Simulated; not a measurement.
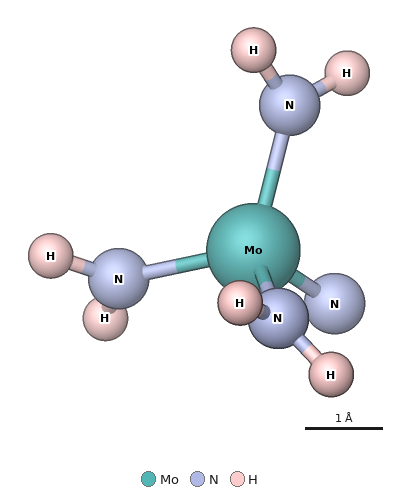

Figure 1. The input geometry (ball-and-stick view, seen at a tilt). Sticks mark near contacts.

## Run report: MoN4H6, molecular dynamics (part 1 of 2)

System: MoN4H6 (MoN(NH2)3).
Method: RKS PBE-d4/def2-SVP.

The geometry comes from this level: PBE-D4/def2-SVP. Figures and captions count atoms from 1; the log counts them from 0 in places.

Log:
```
Functional definition: PBE
  name "PBE"
  cite "Perdew, Burke & Ernzerhof, Phys. Rev. Lett. 77, 3865 (1996) doi:10.1103/PhysRevLett.77.3865"
  parent pbe
  parameter kappa = 0.804
  parameter beta = 0.06672455060314922
  exchange = pbe_x(kappa = kappa, mu = beta*pi^2/3)
  correlation = pbe_c(beta = beta)
these checks for a lower state are left out or cut short: starts
1339 factors; their error is unknown
mean field evaluation 1: about -7876.8103 eV, gradient 1.2e2 eV
mean field evaluation 2: about -7652.1071 eV, gradient 2.9e2 eV
mean field evaluation 4: about -7901.6187 eV, gradient 4.5e1 eV
mean field evaluation 8: about -7905.7768 eV, gradient 3.5e0 eV
mean field evaluation 16: about -7905.7409 eV, gradient 3.4e-3 eV
mean field -7905.74091639 eV, -290.5306199738 hartree, gradient 4.1e-5 eV, S^2 0.000000; 0 other end points of the search recorded, 0 dependent functions left out
the calculation of the forces begins
reference -7905.74099316 eV, -290.5306227947 hartree; 24, 24 occupied and 93, 93 virtual orbitals, 1339 factors
md step     0: t =     0.00 fs  T =   300.0 K  F+E_penalty+E_count = -7906.01050873 eV  E_kin = 0.349002 eV  conserved = -7905.66150673 eV  (32 SCF iters)
these checks for a lower state are left out or cut short: starts, cluster_reference, orbital_swaps, neighbouring_geometries, increment
1339 factors; their error is unknown
mean field -7905.66244102 eV, -290.5277360572 hartree, gradient 2.0e-5 eV, S^2 0.000000; 0 other end points of the search recorded, 0 dependent functions left out
the calculation of the forces begins
reference -7905.66251784 eV, -290.5277388803 hartree; 24, 24 occupied and 93, 93 virtual orbitals, 1339 factors
md step     1: t =     1.00 fs  T =   240.5 K  F+E_penalty+E_count = -7905.93228422 eV  E_kin = 0.279763 eV  conserved = -7905.65252212 eV  (34 SCF iters, 7 dispersion substeps)
[... from here on the SCF iterations and repeated set-up lines of each step are left out, up to the last step ...]
md step     2: t =     2.00 fs  T =   152.3 K  F+E_penalty+E_count = -7905.81808402 eV  E_kin = 0.177220 eV  conserved = -7905.64087503 eV  (34 SCF iters, 7 dispersion substeps)
md step     3: t =     3.00 fs  T =   161.3 K  F+E_penalty+E_count = -7905.83206211 eV  E_kin = 0.187675 eV  conserved = -7905.64442312 eV  (34 SCF iters, 7 dispersion substeps)
md step     4: t =     4.00 fs  T =   235.1 K  F+E_penalty+E_count = -7905.92847471 eV  E_kin = 0.273447 eV  conserved = -7905.65511681 eV  (34 SCF iters, 7 dispersion substeps)
md step     5: t =     5.00 fs  T =   250.8 K  F+E_penalty+E_count = -7905.95035555 eV  E_kin = 0.291821 eV  conserved = -7905.65870112 eV  (34 SCF iters, 7 dispersion substeps)
md step     6: t =     6.00 fs  T =   167.3 K  F+E_penalty+E_count = -7905.84541216 eV  E_kin = 0.194672 eV  conserved = -7905.65098232 eV  (34 SCF iters, 7 dispersion substeps)
md step     7: t =     7.00 fs  T =    86.3 K  F+E_penalty+E_count = -7905.73919083 eV  E_kin = 0.100380 eV  conserved = -7905.63911080 eV  (35 SCF iters, 7 dispersion substeps)
md step     8: t =     8.00 fs  T =   125.3 K  F+E_penalty+E_count = -7905.79234281 eV  E_kin = 0.145823 eV  conserved = -7905.64688663 eV  (35 SCF iters, 7 dispersion substeps)
md step     9: t =     9.00 fs  T =   206.0 K  F+E_penalty+E_count = -7905.89916530 eV  E_kin = 0.239653 eV  conserved = -7905.66000435 eV  (34 SCF iters, 7 dispersion substeps)
md step    10: t =    10.00 fs  T =   183.1 K  F+E_penalty+E_count = -7905.86947776 eV  E_kin = 0.212972 eV  conserved = -7905.65716103 eV  (34 SCF iters, 7 dispersion substeps)
md step    11: t =    11.00 fs  T =    81.7 K  F+E_penalty+E_count = -7905.73853046 eV  E_kin = 0.095088 eV  conserved = -7905.64422006 eV  (35 SCF iters, 7 dispersion substeps)
md step    12: t =    12.00 fs  T =    44.7 K  F+E_penalty+E_count = -7905.69166541 eV  E_kin = 0.051954 eV  conserved = -7905.64055792 eV  (35 SCF iters, 7 dispersion substeps)
md step    13: t =    13.00 fs  T =   113.4 K  F+E_penalty+E_count = -7905.78189495 eV  E_kin = 0.131897 eV  conserved = -7905.65094751 eV  (35 SCF iters, 7 dispersion substeps)
md step    14: t =    14.00 fs  T =   175.9 K  F+E_penalty+E_count = -7905.86204825 eV  E_kin = 0.204579 eV  conserved = -7905.65862767 eV  (34 SCF iters, 7 dispersion substeps)
md step    15: t =    15.00 fs  T =   138.3 K  F+E_penalty+E_count = -7905.81479606 eV  E_kin = 0.160938 eV  conserved = -7905.65525966 eV  (34 SCF iters, 7 dispersion substeps)
md step    16: t =    16.00 fs  T =    50.2 K  F+E_penalty+E_count = -7905.69912628 eV  E_kin = 0.058399 eV  conserved = -7905.64228535 eV  (35 SCF iters, 7 dispersion substeps)
md step    17: t =    17.00 fs  T =    52.7 K  F+E_penalty+E_count = -7905.70107300 eV  E_kin = 0.061267 eV  conserved = -7905.64145915 eV  (35 SCF iters, 7 dispersion substeps)
md step    18: t =    18.00 fs  T =   150.7 K  F+E_penalty+E_count = -7905.82924286 eV  E_kin = 0.175326 eV  conserved = -7905.65578088 eV  (13 SCF iters, 7 dispersion substeps)
md step    19: t =    19.00 fs  T =   194.9 K  F+E_penalty+E_count = -7905.88387650 eV  E_kin = 0.226691 eV  conserved = -7905.65942603 eV  (34 SCF iters, 7 dispersion substeps)
md step    20: t =    20.00 fs  T =   133.6 K  F+E_penalty+E_count = -7905.80241103 eV  E_kin = 0.155379 eV  conserved = -7905.64964528 eV  (34 SCF iters, 7 dispersion substeps)
md step    21: t =    21.00 fs  T =    76.0 K  F+E_penalty+E_count = -7905.72588494 eV  E_kin = 0.088456 eV  conserved = -7905.64029355 eV  (35 SCF iters, 7 dispersion substeps)
md step    22: t =    22.00 fs  T =   122.7 K  F+E_penalty+E_count = -7905.78572755 eV  E_kin = 0.142782 eV  conserved = -7905.64606641 eV  (34 SCF iters, 7 dispersion substeps)
md step    23: t =    23.00 fs  T =   214.3 K  F+E_penalty+E_count = -7905.90259839 eV  E_kin = 0.249323 eV  conserved = -7905.65685410 eV  (34 SCF iters, 7 dispersion substeps)
md step    24: t =    24.00 fs  T =   227.2 K  F+E_penalty+E_count = -7905.91844905 eV  E_kin = 0.264285 eV  conserved = -7905.65836000 eV  (34 SCF iters, 7 dispersion substeps)
md step    25: t =    25.00 fs  T =   148.1 K  F+E_penalty+E_count = -7905.81528969 eV  E_kin = 0.172341 eV  conserved = -7905.64768030 eV  (34 SCF iters, 7 dispersion substeps)
md step    26: t =    26.00 fs  T =   103.5 K  F+E_penalty+E_count = -7905.75481638 eV  E_kin = 0.120457 eV  conserved = -7905.63946585 eV  (13 SCF iters, 7 dispersion substeps)
md step    27: t =    27.00 fs  T =   173.1 K  F+E_penalty+E_count = -7905.84633412 eV  E_kin = 0.201364 eV  conserved = -7905.65051133 eV  (35 SCF iters, 7 dispersion substeps)
md step    28: t =    28.00 fs  T =   247.5 K  F+E_penalty+E_count = -7905.94080279 eV  E_kin = 0.287910 eV  conserved = -7905.65911528 eV  (34 SCF iters, 7 dispersion substeps)
md step    29: t =    29.00 fs  T =   220.1 K  F+E_penalty+E_count = -7905.90372732 eV  E_kin = 0.256019 eV  conserved = -7905.65470195 eV  (34 SCF iters, 7 dispersion substeps)
these checks for a lower state are left out or cut short: starts, cluster_reference, orbital_swaps, neighbouring_geometries, increment
1339 factors; their error is unknown
mean field -7905.52428121 eV, -290.5226587776 hartree, gradient 2.0e-5 eV, S^2 0.000000; 0 other end points of the search recorded, 0 dependent functions left out
the calculation of the forces begins
reference -7905.52435784 eV, -290.5226615939 hartree; 24, 24 occupied and 93, 93 virtual orbitals, 1339 factors
these checks for a lower state are left out or cut short: starts
1339 factors; their error is unknown
mean field -7905.52428121 eV, -290.5226587776 hartree, gradient 3.1e-5 eV, S^2 0.000000; 0 other end points of the search recorded, 0 dependent functions left out
the calculation of the forces begins
reference -7905.52435784 eV, -290.5226615939 hartree; 24, 24 occupied and 93, 93 virtual orbitals, 1339 factors
md step    30: t =    30.00 fs  T =   136.9 K  F+E_penalty+E_count = -7905.79552031 eV  E_kin = 0.159220 eV  conserved = -7905.64389488 eV  (13 SCF iters, 7 dispersion substeps)
```

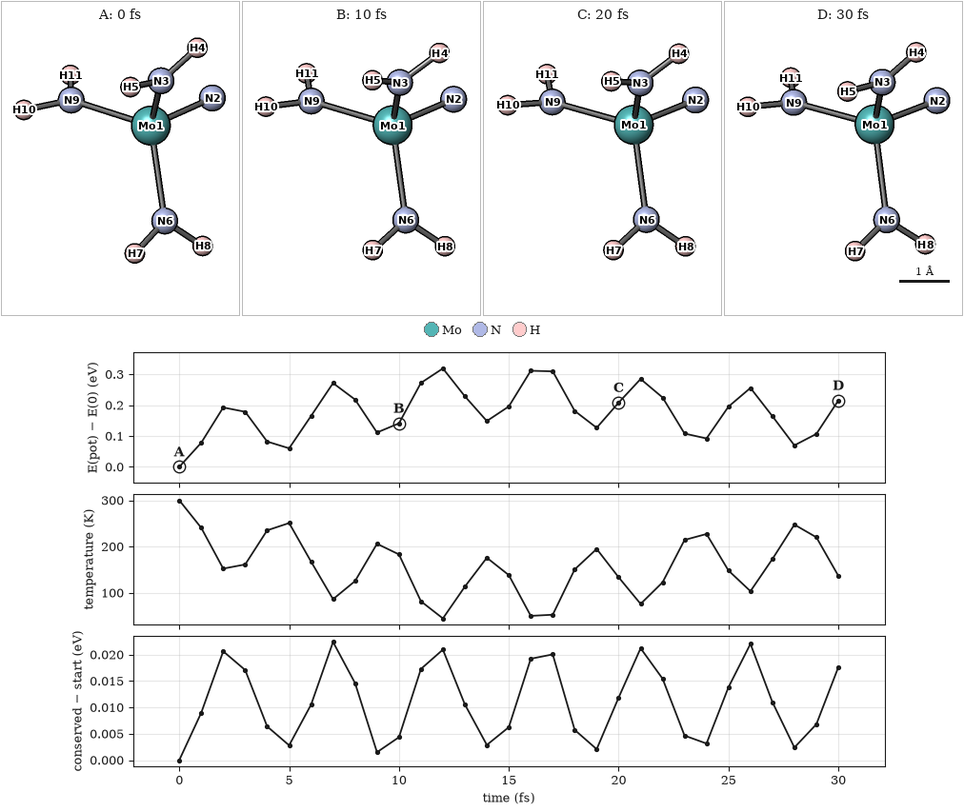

Figure 2. Frames of the molecular dynamics (ball-and-stick, seen at a tilt) above the curves, on which the letters mark them. The trajectory kept here has 31 frames over 30 fs. The temperature starts at 300 K, ranges from 45 to 300 K and averages 149 K over the second half. The potential energy ends 0.215 eV above its first value. The conserved quantity stays within 0.022 eV. After an unweighted best fit of the last frame on the first, the root-mean-square displacement is 0.10 Å, and H10 has moved furthest (0.16 Å).

```
Total energy: -7905.79559695 eV, -290.5326294471 hartree
Atom 0 at     0.006570    -0.009278     0.362544 Å, force     0.411710     0.774640    -0.261947 eV/Å
Atom 1 at    -0.042557     0.066469     2.010001 Å, force     0.116011    -0.149550     0.066263 eV/Å
Atom 2 at     1.892310    -0.016049    -0.230402 Å, force    -2.237889    -0.069364     0.948375 eV/Å
Atom 3 at     2.725211     0.035302     0.295062 Å, force     1.462651     0.076796     0.978670 eV/Å
Atom 4 at     2.073982    -0.078657    -1.199329 Å, force     0.495094    -0.076485    -1.755022 eV/Å
Atom 5 at    -0.912353     1.628361    -0.185938 Å, force     0.289137    -0.513900    -0.861148 eV/Å
Atom 6 at    -1.081736     1.891958    -1.173461 Å, force     0.035363    -0.040843     0.483726 eV/Å
Atom 7 at    -1.236429     2.335284     0.452584 Å, force    -0.314516     0.563237     0.390337 eV/Å
Atom 8 at    -0.969827    -1.581449    -0.195723 Å, force    -1.119746    -1.872675     1.787063 eV/Å
Atom 9 at    -1.006750    -1.926204    -1.153935 Å, force    -0.113786    -0.142835    -0.261827 eV/Å
Atom 10 at    -1.446041    -2.291518     0.480360 Å, force     0.975970     1.450980    -1.514490 eV/Å
Dipole moment:     0.000329    -0.068178    -0.857905 e Å
Checks for a lower state left out: starts
```

Trajectory as extended XYZ (Å, eV, eV/Å), 19 of the 31 frames kept, from step=0 to step=30:
```
11
Properties=species:S:1:pos:R:3:forces:R:3 step=0 time_fs=0.0 energy=-7906.01051 temperature=300.0
Mo    0.0014    0.0028    0.3404   -0.0046   0.0058  -0.0153
N     0.0072    0.0179    1.9891    0.0027  -0.0035   0.0143
N     1.8936   -0.0313   -0.1641    0.0158   0.0001  -0.0029
H     2.6802   -0.0385    0.4907   -0.0083   0.0009   0.0018
H     2.2424   -0.0443   -1.1286   -0.0094  -0.0009   0.0022
N    -0.9219    1.6537   -0.1677   -0.0062   0.0114  -0.0042
H    -1.0972    1.9535   -1.1329    0.0046  -0.0081   0.0016
H    -1.3005    2.3447    0.4856    0.0041  -0.0078   0.0018
N    -0.9733   -1.6269   -0.1392   -0.0082  -0.0132  -0.0034
H    -1.1589   -1.9371   -1.0991    0.0058   0.0074   0.0022
H    -1.3729   -2.2945    0.5258    0.0036   0.0078   0.0019
11
Properties=species:S:1:pos:R:3:forces:R:3 step=2 time_fs=2.0 energy=-7905.81808 temperature=152.3
Mo    0.0032    0.0033    0.3431   -0.1827  -0.1804  -0.3146
N    -0.0014    0.0204    1.9890    0.0933   0.0244   0.1831
N     1.8950   -0.0296   -0.1802   -2.2087   0.0525   0.8020
H     2.6158   -0.0250    0.4876    1.5046   0.0017   1.3500
H     2.2647   -0.0614   -1.0883    0.7084  -0.0525  -2.0125
N    -0.9217    1.6506   -0.1653    0.2245  -0.4028  -0.9258
H    -1.0944    1.9303   -1.1491    0.0592  -0.0813   0.4779
H    -1.2754    2.3454    0.4720   -0.2874   0.5159   0.4310
N    -0.9778   -1.6257   -0.1458   -0.7858  -1.4362   1.5013
H    -1.1282   -1.9371   -1.1136   -0.0479  -0.0457   0.1013
H    -1.3999   -2.3528    0.5533    0.9225   1.6045  -1.5936
11
Properties=species:S:1:pos:R:3:forces:R:3 step=3 time_fs=3.0 energy=-7905.83206 temperature=161.3
Mo    0.0040    0.0036    0.3445   -0.2806  -0.2758  -0.4557
N    -0.0057    0.0218    1.9891    0.1326   0.0344   0.2623
N     1.8937   -0.0287   -0.1876   -1.8215   0.0470   0.7756
H     2.6026   -0.0182    0.5030    1.2510   0.0033   1.0714
H     2.2847   -0.0706   -1.0935    0.5995  -0.0493  -1.6447
N    -0.9214    1.6487   -0.1649    0.2027  -0.3597  -0.8372
H    -1.0922    1.9176   -1.1511    0.0427  -0.0382   0.4588
H    -1.2666    2.3523    0.4706   -0.2587   0.4521   0.3477
N    -0.9808   -1.6264   -0.1477   -0.7474  -1.4299   1.4765
H    -1.1134   -1.9377   -1.1197   -0.0561  -0.0398   0.1607
H    -1.4015   -2.3614    0.5466    0.9359   1.6557  -1.6152
11
Properties=species:S:1:pos:R:3:forces:R:3 step=5 time_fs=5.0 energy=-7905.95036 temperature=250.8
Mo    0.0057    0.0040    0.3470   -0.4763  -0.4630  -0.6784
N    -0.0138    0.0245    1.9899    0.1956   0.0459   0.3789
N     1.8882   -0.0269   -0.2009    0.7684  -0.0443   0.3252
H     2.6046   -0.0048    0.5562   -0.2901  -0.0447  -0.7189
H     2.3374   -0.0899   -1.1400   -0.3778   0.0864   0.6976
N    -0.9204    1.6442   -0.1656   -0.0034   0.1212   0.2232
H    -1.0871    1.8920   -1.1440   -0.0630   0.1608  -0.0583
H    -1.2549    2.3764    0.4754    0.0246  -0.1800  -0.2318
N    -0.9880   -1.6305   -0.1488    0.1734   0.0820   0.0357
H    -1.0854   -1.9398   -1.1268   -0.0477   0.0169   0.2002
H    -1.3804   -2.3353    0.4913    0.0963   0.2189  -0.1733
11
Properties=species:S:1:pos:R:3:forces:R:3 step=7 time_fs=7.0 energy=-7905.73919 temperature=86.3
Mo    0.0071    0.0042    0.3493   -0.6294  -0.6211  -0.7927
N    -0.0215    0.0273    1.9918    0.2516   0.0547   0.4031
N     1.8845   -0.0251   -0.2132    1.8732  -0.1045   0.2522
H     2.5985    0.0069    0.5849   -0.8493  -0.0915  -1.5023
H     2.3771   -0.1060   -1.1640   -0.8891   0.1897   1.6390
N    -0.9194    1.6400   -0.1658   -0.0785   0.3674   0.8393
H    -1.0842    1.8723   -1.1388   -0.1292   0.2792  -0.4486
H    -1.2429    2.3944    0.4722    0.1446  -0.5091  -0.4862
N    -0.9947   -1.6340   -0.1500    1.6260   2.6660  -2.0315
H    -1.0593   -1.9413   -1.1269   -0.0473   0.0302   0.0092
H    -1.3579   -2.3050    0.4329   -1.2726  -2.2610   2.1184
11
Properties=species:S:1:pos:R:3:forces:R:3 step=8 time_fs=8.0 energy=-7905.79234 temperature=125.3
Mo    0.0078    0.0042    0.3503   -0.6743  -0.6732  -0.8073
N    -0.0250    0.0288    1.9931    0.2804   0.0602   0.3815
N     1.8845   -0.0243   -0.2192    1.5339  -0.0971   0.3641
H     2.5837    0.0116    0.5786   -0.6130  -0.0892  -1.2559
H     2.3849   -0.1115   -1.1534   -0.7906   0.1800   1.3221
N    -0.9190    1.6383   -0.1650   -0.0425   0.2846   0.5626
H    -1.0846    1.8663   -1.1422   -0.1014   0.2409  -0.3222
H    -1.2348    2.3964    0.4638    0.0749  -0.3734  -0.3445
N    -0.9965   -1.6334   -0.1524    1.4368   2.3290  -1.5095
H    -1.0469   -1.9416   -1.1261   -0.0607  -0.0108  -0.1481
H    -1.3621   -2.3174    0.4296   -1.0437  -1.8509   1.7571
```

Cost: the run behind this (11 atoms in its input) needed 46 s on 2 threads of Intel Xeon 6975P-C. Launch command: `dft run in.yaml --threads 2 --pin off --events-out ev --progress --plain --max-ram 4352MiB`. The host was shared, and the program was a development build.
